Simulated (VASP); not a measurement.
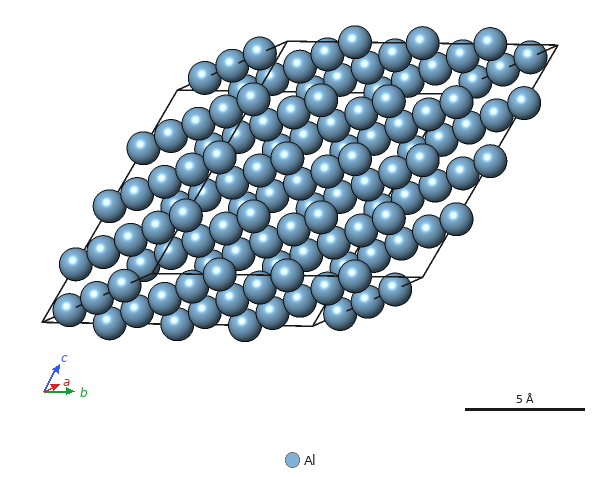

The structure (spheres-only view of the cell of the calculation, seen at an oblique angle). An atom can appear more than once, as a periodic image.

Run report: Al, single-point calculation (part 1 of 2)

- system: Al (defect cell, 63 atoms in the cell)
- method: Kohn-Sham DFT of a periodic cell, PBE, VASP PAW PBE potentials, recommended, no spin polarisation (VASP 6.6.1)

The structure derives from an entry of the Crystallography Open Database. It belongs to a series of runs on one base structure; here: grid = ENCUT=400 dk=0.45 cell=4x4x4 ISMEAR=1 SIGMA=0.1 LREAL=Auto EDIFF=1e-06.

### INCAR
```
SYSTEM = Al
ALGO = Fast ; EDIFF = 1E-6
ENCUT = 400 ; GGA = PE
ISIF = 2 ; ISMEAR = 1
KPAR = 2 ; LASPH = .TRUE.
LCHARG = .FALSE. ; LREAL = Auto
LWAVE = .FALSE. ; NBANDS = 158
NCORE = 1 ; NELM = 120
PREC = Accurate ; SIGMA = 0.1
```

### KPOINTS
```
k-points
0
G
  2 2 2
  0 0 0
```

### POSCAR
```
Al
1.0
    0.0000000000      8.0992200000      8.0992200000
    8.0992200000      0.0000000000      8.0992200000
    8.0992200000      8.0992200000      0.0000000000
Al
63
Direct
    0.0000000000      0.0000000000      0.2500000000
    0.0000000000      0.0000000000      0.5000000000
    0.0000000000      0.0000000000      0.7500000000
    0.0000000000      0.2500000000      0.0000000000
    0.0000000000      0.2500000000      0.2500000000
    0.0000000000      0.2500000000      0.5000000000
    0.0000000000      0.2500000000      0.7500000000
    0.0000000000      0.5000000000      0.0000000000
    0.0000000000      0.5000000000      0.2500000000
    0.0000000000      0.5000000000      0.5000000000
    0.0000000000      0.5000000000      0.7500000000
    0.0000000000      0.7500000000      0.0000000000
    0.0000000000      0.7500000000      0.2500000000
    0.0000000000      0.7500000000      0.5000000000
    0.0000000000      0.7500000000      0.7500000000
    0.2500000000      0.0000000000      0.0000000000
    0.2500000000      0.0000000000      0.2500000000
    0.2500000000      0.0000000000      0.5000000000
    0.2500000000      0.0000000000      0.7500000000
    0.2500000000      0.2500000000      0.0000000000
    0.2500000000      0.2500000000      0.2500000000
    0.2500000000      0.2500000000      0.5000000000
    0.2500000000      0.2500000000      0.7500000000
    0.2500000000      0.5000000000      0.0000000000
    0.2500000000      0.5000000000      0.2500000000
    0.2500000000      0.5000000000      0.5000000000
    0.2500000000      0.5000000000      0.7500000000
    0.2500000000      0.7500000000      0.0000000000
    0.2500000000      0.7500000000      0.2500000000
    0.2500000000      0.7500000000      0.5000000000
    0.2500000000      0.7500000000      0.7500000000
    0.5000000000      0.0000000000      0.0000000000
    0.5000000000      0.0000000000      0.2500000000
    0.5000000000      0.0000000000      0.5000000000
    0.5000000000      0.0000000000      0.7500000000
    0.5000000000      0.2500000000      0.0000000000
    0.5000000000      0.2500000000      0.2500000000
    0.5000000000      0.2500000000      0.5000000000
    0.5000000000      0.2500000000      0.7500000000
    0.5000000000      0.5000000000      0.0000000000
    0.5000000000      0.5000000000      0.2500000000
    0.5000000000      0.5000000000      0.5000000000
    0.5000000000      0.5000000000      0.7500000000
    0.5000000000      0.7500000000      0.0000000000
    0.5000000000      0.7500000000      0.2500000000
    0.5000000000      0.7500000000      0.5000000000
    0.5000000000      0.7500000000      0.7500000000
    0.7500000000      0.0000000000      0.0000000000
    0.7500000000      0.0000000000      0.2500000000
    0.7500000000      0.0000000000      0.5000000000
    0.7500000000      0.0000000000      0.7500000000
    0.7500000000      0.2500000000      0.0000000000
    0.7500000000      0.2500000000      0.2500000000
    0.7500000000      0.2500000000      0.5000000000
    0.7500000000      0.2500000000      0.7500000000
    0.7500000000      0.5000000000      0.0000000000
    0.7500000000      0.5000000000      0.2500000000
    0.7500000000      0.5000000000      0.5000000000
    0.7500000000      0.5000000000      0.7500000000
    0.7500000000      0.7500000000      0.0000000000
    0.7500000000      0.7500000000      0.2500000000
    0.7500000000      0.7500000000      0.5000000000
    0.7500000000      0.7500000000      0.7500000000
```

Launched with:
```bash
cat potpaw_PBE.64/Al/POTCAR > POTCAR
mpirun -np 4 vasp_std > vasp.out
```

### OSZICAR
```
N       E                     dE             d eps       ncg     rms          rms(c)
DAV:   1     0.164147511029E+03    0.16415E+03   -0.54781E+04   956   0.779E+02
DAV:   2    -0.215571331748E+03   -0.37972E+03   -0.35334E+03  1116   0.119E+02
DAV:   3    -0.236198500344E+03   -0.20627E+02   -0.19869E+02  1152   0.224E+01
DAV:   4    -0.236549204727E+03   -0.35070E+00   -0.34863E+00  1168   0.334E+00
DAV:   5    -0.236556357828E+03   -0.71531E-02   -0.71477E-02  1160   0.523E-01    0.103E+01
RMM:   6    -0.235507792429E+03    0.10486E+01   -0.59504E-01   977   0.835E-01    0.604E+00
RMM:   7    -0.234994529188E+03    0.51326E+00   -0.19408E-01  1047   0.745E-01    0.170E+00
RMM:   8    -0.234923559871E+03    0.70969E-01   -0.43581E-02  1123   0.363E-01    0.584E-01
RMM:   9    -0.234921116831E+03    0.24430E-02   -0.72093E-03  1124   0.158E-01    0.219E-01
RMM:  10    -0.234920914560E+03    0.20227E-03   -0.16126E-03  1185   0.824E-02    0.108E-01
RMM:  11    -0.234920916288E+03   -0.17275E-05   -0.48628E-04  1171   0.455E-02    0.140E-02
RMM:  12    -0.234920897622E+03    0.18666E-04   -0.10658E-04  1225   0.203E-02    0.247E-02
RMM:  13    -0.234920891744E+03    0.58779E-05   -0.28265E-05  1231   0.104E-02    0.624E-03
RMM:  14    -0.234920884425E+03    0.73192E-05   -0.38464E-06   869   0.357E-03    0.103E-02
RMM:  15    -0.234920881903E+03    0.25212E-05   -0.12557E-06   700   0.198E-03    0.253E-03
RMM:  16    -0.234920883412E+03   -0.15082E-05   -0.24145E-07   527   0.104E-03    0.788E-03
RMM:  17    -0.234920883002E+03    0.40916E-06   -0.77841E-08   396   0.661E-04
   1 F= -.23492088E+03 E0= -.23493365E+03  d E =0.383146E-01
```

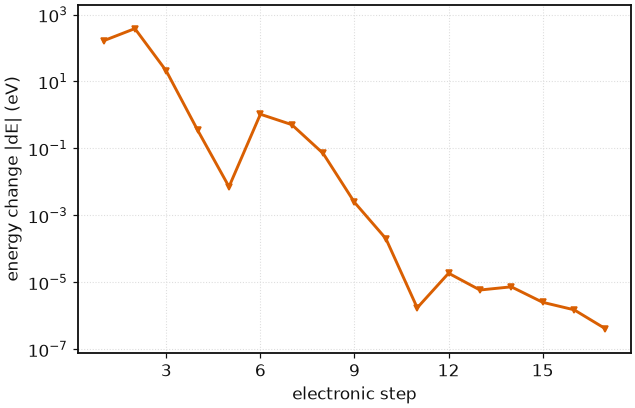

Convergence of the self-consistent field: energy change |dE| against the electronic step. It takes 17 electronic steps. The density is held fixed in the first few steps, and dE rises again when its update begins.

### Parts of OUTCAR
```
SYSTEM = Al
   EDIFF = 1E-6
   ENCUT = 400
   GGA = PE
   ISIF = 2
   ISMEAR = 1
   LASPH = .TRUE.
   LREAL = Auto
   NELM = 120
   PREC = Accurate

 Found      3 irreducible k-points:

 Following reciprocal coordinates:
            Coordinates               Weight
  0.000000  0.000000  0.000000      1.000000
  0.500000  0.000000  0.000000      4.000000
  0.500000  0.500000  0.000000      3.000000
   k-points           NKPTS =      3   k-points in BZ     NKDIM =      3   number of bands    NBANDS=    158
   number of dos      NEDOS =    301   number of ions     NIONS =     63
   total plane-waves  NPLWV = 512000
   dimension x,y,z NGX =    80 NGY =   80 NGZ =   80
   dimension x,y,z NGXF=   160 NGYF=  160 NGZF=  160
   ions per type =              63
   NGX,Y,Z   is equivalent  to a cutoff of  11.61, 11.61, 11.61 a.u.
   NGXF,Y,Z  is equivalent  to a cutoff of  23.22, 23.22, 23.22 a.u.
 SYSTEM =  Al
   PREC   = accura    normal or accurate (medium, high low for compatibility)
   ISTART =      0    job   : 0-new  1-cont  2-samecut
   ICHARG =      2    charge: 1-file 2-atom 10-const
   ISPIN  =      1    spin polarized calculation?
   LNONCOLLINEAR =      F non collinear calculations
   LSORBIT =      F    spin-orbit coupling
   LASPH  =      T    aspherical Exc in radial PAW
   ENCUT  =  400.0 eV  29.40 Ry    5.42 a.u.  18.68 18.68 18.68*2*pi/ulx,y,z
   NELM   =    120;   NELMIN=  2; NELMDL= -5     # of ELM steps
   EDIFF  = 0.1E-05   stopping-criterion for ELM
   LREAL  =      T    real-space projection
   EDIFFG = 0.1E-04   stopping-criterion for IOM
   NSW    =      0    number of steps for IOM
   IBRION =     -1    ionic relax: 0-MD 1-quasi-New 2-CG
   NFREE  =      0    steps in history (QN), initial steepest desc. (CG)
   ISIF   =      2    stress and relaxation
   ISYM   =      2    0-nonsym 1-usesym 2-fastsym
   POTIM  = 0.5000    time-step for ionic-motion
   TEBEG  =    0.0;   TEEND  =   0.0 temperature during run
   PSTRESS=    0.0 pullay stress
   NELECT =     189.0000    total number of electrons
   NUPDOWN=      -1.0000    fix difference up-down
   EMIN   =  10.00;   EMAX   =-10.00  energy-range for DOS
   EFERMI =   0.00;   METHOD = LEGACY
   ISMEAR =     1;   SIGMA  =   0.10  broadening in eV -4-tet -1-fermi 0-gaus
   EFERMI_NEDOS =   21; number of points for ismear=-14 and -15
   IALGO  =     68    algorithm
   IMIX   =      4    mixing-type and parameters
     AMIX     =   0.40;   BMIX     =  1.00
     AMIX_MAG =   1.60;   BMIX_MAG =  1.00
  volume/ion in A,a.u.               =      16.87       113.82
  Fermi-wavevector in a.u.,A,eV,Ry     =   0.920680  1.739834 11.533011  0.847652
  Thomas-Fermi vector in A             =   2.046013
   LORBIT       =      0    0 simple, 1 ext, 2 COOP (PROOUT), +10 PAW based schemes
   GGA     = PE    functional components
   LHFCALC =     F    Hartree Fock is set to
   AEXX    =    0.0000 exact exchange contribution
   IVDW    =     0    specifies the selected vdW correction
   LEPSILON=     F    determine dielectric tensor
   LRPA    =     F    only Hartree local field effects (RPA)
 non-spin polarized calculation
 RMM-DIIS sequential band-by-band and
 Methfessel and Paxton  Order N= 1 SIGMA  =   0.10
  energy-cutoff  :      400.00
  volume of cell :     1062.57
 maximum number of plane-waves:     19339
 NGX is ok and might be reduce to    80
   NGX = 37   NGY = 37   NGZ = 37

 number of electron     189.0000004 magnetization

 Free energy of the ion-electron system (eV)
  ---------------------------------------------------
  ext. energy  EPLUGINS =         0.00000000
  ---------------------------------------------------
  free energy    TOTEN  =      -234.92088300 eV

  energy without entropy =     -234.95919765  energy(sigma->0) =     -234.93365455

 E-fermi :   7.7762     XC(G=0): -10.1001     alpha+bet :-14.5533

 val. band max:        7.7355366521   @ k =   0.5000   0.5000   0.0000
 cond. band min:       7.8815435279   @ k =   0.5000   0.5000   0.0000
 fundamental gap:      0.1460068758
 Fermi energy:         7.7761561763

 k-point     1 :       0.0000    0.0000    0.0000
  band No.  band energies     occupation
      1      -3.2756      2.00000
      2      -1.6473      2.00000
      3      -1.6473      2.00000
      4      -1.6473      2.00000
      5      -1.6264      2.00000
      6      -1.6161      2.00000
      7      -1.6161      2.00000
      8      -1.6161      2.00000
      9      -1.4120      2.00000
     10      -1.0997      2.00000
     11      -1.0997      2.00000
     12      -1.0433      2.00000
     13      -1.0433      2.00000
     14      -1.0433      2.00000
     15      -0.5965      2.00000
     16       1.0991      2.00000
     17       1.0991      2.00000
     18       1.0991      2.00000
     19       1.1102      2.00000
     20       1.1102      2.00000
     21       1.1379      2.00000
     22       1.1379      2.00000
     23       1.1379      2.00000
     24       1.2480      2.00000
     25       1.2480      2.00000
     26       1.2480      2.00000
     27       1.5410      2.00000
     28       2.7171      2.00000
     29       2.7171      2.00000
     30       2.7171      2.00000
     31       2.7285      2.00000
     32       2.7285      2.00000
     33       2.7285      2.00000
     34       2.7326      2.00000
     35       2.7326      2.00000
     36       2.7326      2.00000
     37       2.7392      2.00000
     38       2.7392      2.00000
     39       2.7457      2.00000
     40       2.7457      2.00000
     41       2.7457      2.00000
     42       2.7601      2.00000
     43       2.7913      2.00000
     44       2.7913      2.00000
     45       2.7913      2.00000
     46       2.7955      2.00000
     47       2.7955      2.00000
     48       2.9873      2.00000
     49       2.9873      2.00000
     50       2.9873      2.00000
     51       3.1830      2.00000
     52       3.2048      2.00000
     53       3.4327      2.00000
     54       3.4327      2.00000
     55       3.4327      2.00000
     56       3.4354      2.00000
     57       3.4354      2.00000
     58       3.4354      2.00000
     59       4.3884      2.00000
     60       4.9510      2.00000
     61       4.9510      2.00000
     62       4.9510      2.00000
     63       6.2195      2.00000
     64       6.2195      2.00000
     65       6.3028      2.00000
     66       6.9128      2.00000
     67       6.9128      2.00000
     68       6.9128      2.00000
     69       6.9184      2.00000
     70       6.9184      2.00000
     71       6.9184      2.00000
     72       6.9458      2.00000
     73       6.9458      2.00000
     74       6.9458      2.00000
     75       6.9695      2.00000
     76       6.9695      2.00000
     77       6.9695      2.00000
     78       6.9975      2.00000
     79       6.9975      2.00000
     80       7.0019      2.00000
     81       7.0019      2.00000
     82       7.0019      2.00000
     83       7.0121      2.00000
     84       7.0121      2.00000
     85       7.0121      2.00000
     86       7.0155      2.00000
     87       7.0155      2.00000
     88       7.0155      2.00000
     89       7.0270      2.00000
     90       7.0270      2.00000
     91       7.0270      2.00000
     92       7.0320      2.00000
     93       7.0320      2.00000
     94       7.0532      2.00000
     95       7.2780      2.00000
     96       7.2780      2.00000
     97       7.2780      2.00000
     98       7.5462      2.00540
     99       7.5462      2.00540
    100       7.5462      2.00540
    101       7.5629      2.01018
    102       7.9185     -0.06180
    103       8.0854     -0.00011
    104       8.0854     -0.00011
    105       8.1036     -0.00004
    106       8.1036     -0.00004

 k-point     2 :       0.5000    0.0000    0.0000
  band No.  band energies     occupation
      1      -2.9017      2.00000
      2      -2.8093      2.00000
      3      -1.7931      2.00000
      4      -1.7931      2.00000
      5      -1.7803      2.00000
      6      -1.7466      2.00000
      7      -1.7466      2.00000
      8      -1.5077      2.00000
      9      -0.6753      2.00000
     10      -0.6753      2.00000
     11      -0.6405      2.00000
     12      -0.6405      2.00000
     13      -0.6089      2.00000
     14      -0.3992      2.00000
     15       0.4255      2.00000
     16       0.4301      2.00000
     17       0.4313      2.00000
     18       0.4313      2.00000
     19       0.4564      2.00000
     20       0.4564      2.00000
     21       0.6243      2.00000
     22       0.7774      2.00000
     23       1.5068      2.00000
     24       1.5086      2.00000
     25       1.5165      2.00000
     26       1.5165      2.00000
     27       1.5324      2.00000
     28       1.5324      2.00000
     29       1.5491      2.00000
     30       1.5491      2.00000
     31       1.5724      2.00000
     32       1.7175      2.00000
     33       1.7175      2.00000
     34       2.0411      2.00000
     35       2.6121      2.00000
     36       2.6285      2.00000
     37       2.6285      2.00000
     38       2.7360      2.00000
     39       2.7360      2.00000
     40       2.9072      2.00000
     41       3.6603      2.00000
     42       3.6728      2.00000
     43       3.6728      2.00000
     44       3.6733      2.00000
     45       3.6733      2.00000
     46       3.7033      2.00000
     47       3.7033      2.00000
     48       3.7107      2.00000
     49       3.8058      2.00000
     50       3.8058      2.00000
     51       3.9040      2.00000
     52       4.0146      2.00000
     53       4.6960      2.00000
     54       4.6981      2.00000
     55       4.7124      2.00000
     56       4.7124      2.00000
     57       4.7211      2.00000
     58       4.7211      2.00000
     59       4.7515      2.00000
     60       4.7515      2.00000
     61       4.7550      2.00000
     62       4.7550      2.00000
     63       4.7589      2.00000
     64       4.7599      2.00000
     65       4.8790      2.00000
     66       4.8790      2.00000
     67       5.0278      2.00000
     68       5.0278      2.00000
     69       5.1050      2.00000
     70       5.3054      2.00000
     71       5.8046      2.00000
     72       5.8046      2.00000
     73       5.8409      2.00000
     74       5.8409      2.00000
     75       6.0822      2.00000
     76       6.1676      2.00000
     77       6.8264      2.00000
     78       6.8279      2.00000
     79       6.8279      2.00000
     80       6.8335      2.00000
     81       6.8335      2.00000
     82       6.8533      2.00000
     83       6.8620      2.00000
     84       6.9455      2.00000
     85       6.9455      2.00000
     86       7.0144      2.00000
     87       7.0561      2.00000
     88       7.1045      2.00000
     89       7.1045      2.00000
     90       7.1578      2.00000
     91       7.8891     -0.06773
     92       7.8934     -0.07002
     93       7.8934     -0.07002
     94       7.9024     -0.07050
     95       7.9024     -0.07050
     96       7.9127     -0.06592
     97       7.9708     -0.01892
     98       8.0511     -0.00071
     99       8.0512     -0.00070
    100       8.0512     -0.00070
    101       8.0899     -0.00008
    102       8.0899     -0.00008
    103       8.2272     -0.00000
    104       8.2272     -0.00000
    105       8.2758     -0.00000
    106       8.2758     -0.00000
```
